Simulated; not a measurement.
EuMg15O16: single-point calculation (part 1 of 2)

System: EuMg15O16 (defect cell, 32 atoms in the cell).
Method: DFT PBE+U, scalar-relativistic, plane waves, PAW, Ueff = 6 eV on Eu f, spin-polarised.

The structure derives from a Materials Project entry. It belongs to a series of runs on one base structure; here: search for the state of the open shells. Figures and captions count atoms from 1; the log counts them from 0 in places.

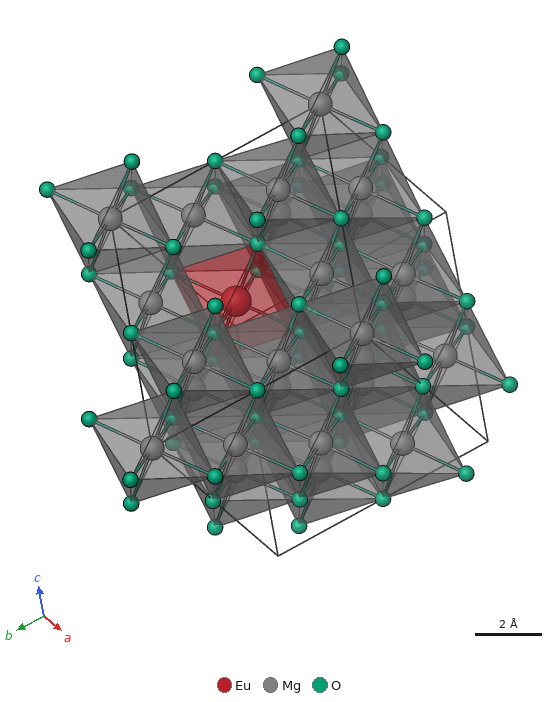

**Figure 1.** The input geometry (polyhedral view of the cell of the calculation, seen at an oblique angle; polyhedra are completed across the faces of the cell). An atom can appear more than once, as a periodic image.

Summary

| quantity | value |
| --- | --- |
| outcome | converged |
| electrons treated | 263 |
| free energy | −46744.3660 eV |
| Fermi energy | 12.914 eV |
| gap on the k-point mesh | 0.60 eV |
| net moment of the cell | 7.00 μB |
| integrated absolute moment | 7.12 μB |
| largest force (length of the vector) | 2.769 eV/Å |
| hardware | 8 threads of Intel Xeon @ 2.50GHz (Skylake/Cascade Lake), 189 GiB of memory available, shared host |
| wall time | 9.7 s (CPU time 43 s) |
| peak memory | 0.71 GiB |

Notes

The k-point mesh is coarse (a preliminary or cheap run), so energies and forces are approximate. The electronic state found may not be the lowest one. Warnings of the run: the state was not tested for a lower one. So coarse a mesh can miss the band edges, so the true gap of this method can be much smaller, or zero. DFT+U on an f shell has many self-consistent states, and spin–orbit coupling is left out here.

Input
```yaml
crystal:
  lattice:
    - [4.2535896643, 4.2535896643, 4.2535896643]
    - [-4.2535896643, 4.2535896643, -4.2535896643]
    - [-4.2535896643, -4.2535896643, 4.2535896643]
  atoms:
    - { symbol: Eu, position: [0.5, 0.75, 0.75], spin: 6.0 }
    - { symbol: Mg, position: [0.5, 0.4955011109, 0.0044988891] }
    - { symbol: Mg, position: [0.7544988891, 0.4955011109, 0.75] }
    - { symbol: Mg, position: [0.5, 0.25, 0.25] }
    - { symbol: Mg, position: [0.7544988891, 0.2589977783, 0.0044988891] }
    - { symbol: Mg, position: [0.0, 0.25, 0.75] }
    - { symbol: Mg, position: [0.5, 0.0044988891, 0.4955011109] }
    - { symbol: Mg, position: [0.7544988891, 0.0044988891, 0.2589977783] }
    - { symbol: Mg, position: [0.0089977783, 0.0044988891, 0.0044988891] }
    - { symbol: Mg, position: [0.2455011109, 0.0044988891, 0.75] }
    - { symbol: Mg, position: [0.7544988891, 0.75, 0.4955011109] }
    - { symbol: Mg, position: [0.0, 0.75, 0.25] }
    - { symbol: Mg, position: [0.2455011109, 0.75, 0.0044988891] }
    - { symbol: Mg, position: [-0.0089977783, 0.4955011109, 0.4955011109] }
    - { symbol: Mg, position: [0.2455011109, 0.4955011109, 0.2410022217] }
    - { symbol: Mg, position: [0.2455011109, 0.2410022217, 0.4955011109] }
    - { symbol: O, position: [0.5, 0.008505584, 0.008505584] }
    - { symbol: O, position: [0.5, 0.75, 0.25] }
    - { symbol: O, position: [0.758505584, 0.75, 0.008505584] }
    - { symbol: O, position: [0.5, 0.491494416, 0.491494416] }
    - { symbol: O, position: [0.75, 0.5, 0.25] }
    - { symbol: O, position: [0.0, 0.5, 0.0] }
    - { symbol: O, position: [0.5, 0.25, 0.75] }
    - { symbol: O, position: [0.75, 0.25, 0.5] }
    - { symbol: O, position: [0.0, 0.25, 0.25] }
    - { symbol: O, position: [0.25, 0.25, 0.0] }
    - { symbol: O, position: [0.758505584, 0.008505584, 0.75] }
    - { symbol: O, position: [0.0, 0.0, 0.5] }
    - { symbol: O, position: [0.25, 0.0, 0.25] }
    - { symbol: O, position: [0.0, 0.75, 0.75] }
    - { symbol: O, position: [0.241494416, 0.75, 0.491494416] }
    - { symbol: O, position: [0.241494416, 0.491494416, 0.75] }
  host:
    lattice:
      - [0.0, 2.1267948322, 2.1267948322]
      - [2.1267948322, 0.0, 2.1267948322]
      - [2.1267948322, 2.1267948322, 0.0]
    atoms:
      - { symbol: Mg, position: [0.0, 0.0, 0.0] }
      - { symbol: O, position: [0.5, 0.5, 0.5] }
basis:
  ecutwfc: 420
  xc_grid: 2
kpoints:
  mp_grid: { grid: [1, 1, 1], shift: [0.0, 0.0, 0.0] }
hamiltonian:
  xc: pbe
  hubbard: { sites: [{ species: Eu, l: f, u_eff: 6.0 }] }
scf:
  occupations: { method: gaussian, width: 0.02 }
output:
  forces: true
  stress: false
  eigenvalues: true
  populations: true
  hubbard: { sites: [{ species: Eu, l: f }] }
magnetization:
  spin_polarized: true
```

Command:
```bash
dft run input.yaml --threads 8 --pin off --max-ram 16384MiB --backend cpu --events-out ev --progress --plain --runs-dir out
```

What the program printed
```
Eu: projections on atomic orbitals take those of the free atom [Kr 4d10] 4f7 5s2 5p6 5d0 6s2, of charge +0.00 (hamiltonian.pseudopotentials.projection_atoms); the dataset's partial waves leave at most 1.0e-3 of an orbital's norm unspanned inside its sphere
Mg: projections on atomic orbitals take those of the free atom [He] 2s2 2p6 3s2, of charge +0.00 (hamiltonian.pseudopotentials.projection_atoms); the dataset's partial waves leave at most 2.0e-8 of an orbital's norm unspanned inside its sphere
O: projections on atomic orbitals take those of the free atom [He] 2s2 2p4, of charge +0.00 (hamiltonian.pseudopotentials.projection_atoms); the dataset's partial waves leave at most 1.9e-8 of an orbital's norm unspanned inside its sphere
Engine: dft, x86_64-unknown-linux-gnu
Pseudopotentials: kind: paw
Pseudopotential: Eu, paw, valence charge 17, recommended cutoff 420 eV (normal), Eu.paw
Pseudopotential: Mg, paw, valence charge 10, recommended cutoff 420 eV (normal), Mg.paw
Pseudopotential: O, paw, valence charge 6, recommended cutoff 420 eV (normal), O.paw
Functional definition: PBE
  parameter kappa = 0.804
  parameter beta = 0.06672455060314922
  exchange = pbe_x(kappa = kappa, mu = beta*pi^2/3)
  correlation = pbe_c(beta = beta)
Crystal: 32 atoms, lattice volume = 307.841 Å³
Basis set: ecut = 420 eV, 6051 PW (Γ), exchange–correlation on 100×100×100 points (8 copies of the dense FFT grid, shifted against one another)
Bands: 167, of which v1, the nominal top of the filled ones, is band 132 counted from 1 (131 counted from 0)
Symmetry: 48 space group operations
Space group: Im-3m (ITA 229), of the structure as read, at distance tolerance 6.8e-5 Å
Magnetic group: BNS 229.140 (UNI 1642), of the structure as read, at distance tolerance 6.8e-5 Å
k-points: 1
Non-local potential: Eu, projectors of the file, l = 0: 3, l = 1: 2, l = 2: 2, l = 3: 3
Non-local potential: Mg, projectors of the file, l = 0: 3, l = 1: 2, l = 2: 1
Non-local potential: O, projectors of the file, l = 0: 2, l = 1: 2, l = 2: 1
PAW form: soft (Blöchl's): semilocal exchange-correlation on the pseudo side does not see the compensation charge
PAW one-centre angular grid: Eu, 590 points (default); XC on 64 Gauss nodes
PAW one-centre angular grid: Mg, 110 points (default); XC on 64 Gauss nodes
PAW one-centre angular grid: O, 110 points (default); XC on 64 Gauss nodes
Initial density: superposition of atomic densities (chi_scale 0.1, normalization cell, long waves kept (reshape's long-wave potential 0.18 eV rms))
Starting moments: Σ|m| = 6 μB on 1 of 32 sites
Initial wavefunctions: pseudopotential atomic-orbital guess
Functional: x = pbe(κ = 0.804, μ = 0.2195149727645171), c = pbe(β = 0.06672455060314922)
SCF iter   1: F=—  HF=-46743.093102 eV  |F-HF|=—  |Δ(HF+E_count)|=         —  Δρ=1.32e-1 (↑1.32e-1 ↓1.03e-1)  dr2=1.21e1  dr2_m=3.52e1  M=7.000 μB ∫|m|=7.266 μB  β_m=1.00  ethr=3.10e-3  ⟨swp⟩=6.5  Hψ=1454  notcnv=0
preconditioner: auto → Resta (q_TF=auto, 2.658 Å⁻¹)  ε∞=3.7  [insulator: Δε(μ)=2.684 eV  Ē_g=15.221 eV  σ=0.020 eV  W_gap=1.00  n_scr=86 (ndim 8)  ℏωp=25.1 eV  f_vac=0.000  D(μ)=0.00/eV (n_scr^D=0)  ε∞_Penn≈3.7]
spin=Collinear: Resta preconditioning applied to the charge; magnetization (m = ρ↑ − ρ↓) channel mixes plain (no charge-response kernel on spin).
SCF iter   2: F=—  HF=-46734.219080 eV  |F-HF|=—  |Δ(HF+E_count)|=    8.87e0  Δρ=3.18e-2 (↑3.18e-2 ↓2.71e-2)  dr2=5.20e0  dr2_m=5.47e-1  M=7.000 μB ∫|m|=7.193 μB  β_m=1.00  ethr=3.10e-3  ⟨swp⟩=3.0  Hψ=566  notcnv=0  defer=57
SCF iter   3: F=—  HF=-46737.296490 eV  |F-HF|=—  |Δ(HF+E_count)|=    3.08e0  Δρ=9.02e-3 (↑9.02e-3 ↓8.29e-3)  dr2=5.68e-1  dr2_m=1.05e-2  M=7.000 μB ∫|m|=7.154 μB  β_m=0.30  ethr=1.98e-3  ⟨swp⟩=3.0  Hψ=571  notcnv=0  defer=57
SCF iter   4: F=—  HF=-46740.522920 eV  |F-HF|=—  |Δ(HF+E_count)|=    3.23e0  Δρ=4.17e-3 (↑3.69e-3 ↓4.17e-3)  dr2=6.97e-2  dr2_m=8.44e-3  M=7.000 μB ∫|m|=7.142 μB  β_m=0.30  ethr=2.16e-4  ⟨swp⟩=2.5  Hψ=658  notcnv=0  defer=52
SCF iter   5: F=—  HF=-46742.709001 eV  |F-HF|=—  |Δ(HF+E_count)|=    2.19e0  Δρ=3.13e-3 (↑2.65e-3 ↓3.13e-3)  dr2=9.85e-3  dr2_m=1.84e-2  M=7.000 μB ∫|m|=7.132 μB  β_m=0.30  ethr=2.65e-5  ⟨swp⟩=3.0  Hψ=643  notcnv=0  defer=52
SCF iter   6: F=—  HF=-46743.517554 eV  |F-HF|=—  |Δ(HF+E_count)|=   8.09e-1  Δρ=2.69e-3 (↑2.29e-3 ↓2.69e-3)  dr2=1.37e-3  dr2_m=1.68e-2  M=7.000 μB ∫|m|=7.127 μB  β_m=0.30  ethr=3.75e-6  ⟨swp⟩=3.0  Hψ=679  notcnv=0  defer=52
SCF iter   7: F=—  HF=-46743.971888 eV  |F-HF|=—  |Δ(HF+E_count)|=   4.54e-1  Δρ=2.27e-3 (↑2.05e-3 ↓2.27e-3)  dr2=2.29e-4  dr2_m=1.30e-2  M=7.000 μB ∫|m|=7.124 μB  β_m=0.30  ethr=5.22e-7  ⟨swp⟩=3.0  Hψ=652  notcnv=0  defer=52
SCF iter   8: F=—  HF=-46744.174625 eV  |F-HF|=—  |Δ(HF+E_count)|=   2.03e-1  Δρ=1.83e-3 (↑1.79e-3 ↓1.83e-3)  dr2=2.40e-5  dr2_m=9.23e-3  M=7.000 μB ∫|m|=7.123 μB  β_m=0.30  ethr=8.72e-8  ⟨swp⟩=3.0  Hψ=689  notcnv=0  defer=52
SCF iter   9: F=—  HF=-46744.270825 eV  |F-HF|=—  |Δ(HF+E_count)|=   9.62e-2  Δρ=1.49e-3 (↑1.39e-3 ↓1.49e-3)  dr2=5.12e-5  dr2_m=5.85e-3  M=7.000 μB ∫|m|=7.122 μB  β_m=0.30  ethr=9.14e-9  ⟨swp⟩=3.5  Hψ=733  notcnv=0  defer=52
SCF iter  10: F=—  HF=-46744.317989 eV  |F-HF|=—  |Δ(HF+E_count)|=   4.72e-2  Δρ=1.25e-3 (↑1.25e-3 ↓1.15e-3)  dr2=3.31e-5  dr2_m=4.06e-3  M=7.000 μB ∫|m|=7.122 μB  β_m=0.30  ethr=9.14e-9  ⟨swp⟩=3.5  Hψ=739  notcnv=0  defer=52
SCF iter  11: F=—  HF=-46744.341630 eV  |F-HF|=—  |Δ(HF+E_count)|=   2.36e-2  Δρ=9.23e-4 (↑8.89e-4 ↓9.23e-4)  dr2=5.95e-6  dr2_m=2.31e-3  M=7.000 μB ∫|m|=7.121 μB  β_m=0.30  ethr=9.14e-9  ⟨swp⟩=3.0  Hψ=562  notcnv=0  defer=52
Mixer restart at iter 11: flushing history
spin-set hold released at iteration 11 (site moments contracting): the magnetisation degrees of freedom join the quasi-Newton model from the next iteration; the mixer history was flushed
SCF iter  12: F=—  HF=-46744.353525 eV  |F-HF|=—  |Δ(HF+E_count)|=   1.19e-2  Δρ=7.27e-4 (↑6.86e-4 ↓7.27e-4)  dr2=8.01e-6  dr2_m=1.41e-3  M=7.000 μB ∫|m|=7.121 μB  β_m=0.65  ethr=2.26e-9  ⟨swp⟩=3.0  Hψ=607  notcnv=0  defer=52
SCF iter  13: F=—  HF=-46744.365947 eV  |F-HF|=—  |Δ(HF+E_count)|=   1.24e-2  Δρ=1.87e-4 (↑1.87e-4 ↓1.02e-4)  dr2=1.84e-5  dr2_m=5.85e-5  M=7.000 μB ∫|m|=7.121 μB  β_m=0.82  ethr=2.26e-9  ⟨swp⟩=4.0  Hψ=748  notcnv=0  defer=52
SCF iter  14: F=—  HF=-46744.365974 eV  |F-HF|=—  |Δ(HF+E_count)|=   2.73e-5  Δρ=7.65e-5 (↑7.65e-5 ↓3.92e-5)  dr2=3.05e-5  dr2_m=2.14e-6  M=7.000 μB ∫|m|=7.121 μB  β_m=0.68  ethr=2.26e-9  ⟨swp⟩=3.0  Hψ=522  notcnv=0  defer=52
SCF iter  15: F=—  HF=-46744.365958 eV  |F-HF|=—  |Δ(HF+E_count)|=   1.66e-5  Δρ=1.69e-5 (↑1.69e-5 ↓7.65e-6)  dr2=3.17e-7  dr2_m=3.92e-7  M=7.000 μB ∫|m|=7.121 μB  β_m=0.71  ethr=2.26e-9  ⟨swp⟩=3.0  Hψ=446  notcnv=0  defer=52
SCF iter  16: F=-46744.365958 eV  HF=-46744.365958 eV  |F-HF|=1.21e-8  |Δ(HF+E_count)|=   1.40e-8  Δρ=2.32e-6 (↑2.32e-6 ↓1.40e-6)  dr2=1.56e-8  dr2_m=5.12e-9  M=7.000 μB ∫|m|=7.121 μB  ethr=3.80e-11  ⟨swp⟩=11.5  Hψ=1494  notcnv=0
SCF 1 converged in 16 iterations: F = -46744.365958 eV  dr2 = 1.56e-8
  greatest PAW one-centre occupation: 1.002 electrons in one spin orbital (limit 2), on the Eu atom at site 0 (counted from 0), in its partial waves of l = 0
```

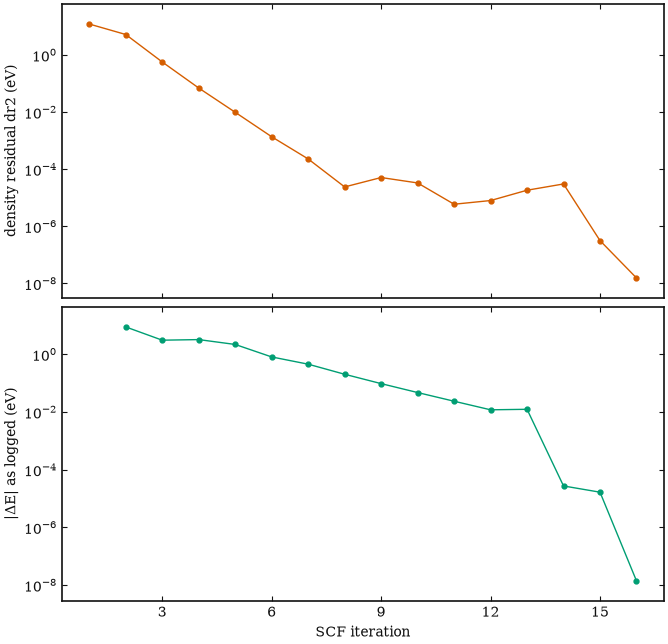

**Figure 2.** Convergence of the self-consistent field: density residual dr2 and size of the energy change against the SCF iteration. The residual falls unevenly and jumps up by a factor of two or more 2 times on the way down.

```
SCF converged after 16 iterations
Magnetization: 7.0000 μB (135.0000 up, 128.0000 down)
Absolute magnetization: 7.1219 μB (∫|ρ↑−ρ↓|, with the PAW one-centre terms)
Spin contamination: 0.0076 ħ² per cell (⟨S²⟩ above its minimum at these occupations)
Per-site moments (μB) at R_I (Å): [(6.504686027102738, 0.9071507612196439), (0.0006128583555384803, 0.8616599588564694), (0.0006128583555373272, 0.8616599588564696), (0.00010153697740073332, 0.847454975304106), (0.0006128583555382771, 0.8616599588564694), (0.00010153697740132826, 0.8474549753041057), (0.0006128583555382135, 0.8616599588564694), (0.0006128583555385231, 0.8616599588564694), (0.0006128583555383906, 0.8616599588564696), (0.0006128583555380444, 0.8616599588564696), (0.0006128583555385431, 0.8616599588564696), (0.00010153697740105496, 0.8474549753041057), (0.0006128583555385634, 0.8616599588564696), (0.0006128583555384648, 0.8616599588564698), (0.0006128583555387155, 0.8616599588564694), (0.0006128583555381074, 0.8616599588564694), (-0.007138671011126153, 0.847454975304106), (0.0027217318071470925, 0.8775869280823544), (-0.007138671011126053, 0.847454975304106), (-0.00713867101112597, 0.847454975304106), (-0.00012638127944197478, 0.8616599588564694), (-0.00012638127944213407, 0.8616599588564694), (0.002721731807146633, 0.8775869280823544), (-0.00012638127944198483, 0.8616599588564694), (0.0027217318071468496, 0.8775869280823544), (-0.00012638127944213112, 0.8616599588564694), (-0.007138671011126794, 0.847454975304106), (-0.0001263812794422172, 0.8616599588564696), (-0.0001263812794422705, 0.8616599588564694), (0.002721731807146837, 0.8775869280823545), (-0.007138671011125971, 0.8474549753041057), (-0.00713867101112673, 0.8474549753041057)]
Free energy (F): -46744.365958 eV
Harris-Foulkes:  -46744.365958 eV  (|F-HF|=1.21e-8)
Internal energy: -46744.365958 eV  (E = F + TS)
E sigma→0 (E₀):  -46744.365958 eV
Fermi energy:    12.914427 eV
--- Per-component energies (eV) ---
  E_band       = -4241.929368
  E_kinetic    = 4387.744875
  E_local      = -25809.732682  (includes V_loc(G=0)·N_el)
  E_nonlocal   = 2664.129346
  E_hartree    = 9034.101698
  E_xc         = -1837.407675
  E_vxc        = -2330.455055  (∫ρ·V_xc dr)
  E_hubbard    = 0.310230  (on-site DFT+U / exact-exchange correction)
  E_vhub       = -20.429638  (the Hubbard potential's part of the band-sum identity)
  E_paw        = -13300.272402  (= ΣΔE_a)
  E_vpaw       = -1201.434494  (= ΣTr[D̂ρ^β])
  E_aug_tail   = 0.039861  (compensation charges beyond the density's cutoff)
  E_ewald      = -21883.279210
  E_smearing   = -0.000000  (= −TS)
  E_closure    = 0.000000  (closes the sum)
  Σ components = -46744.365958   (vs F -46744.365958, Δ=0.00e0)
```
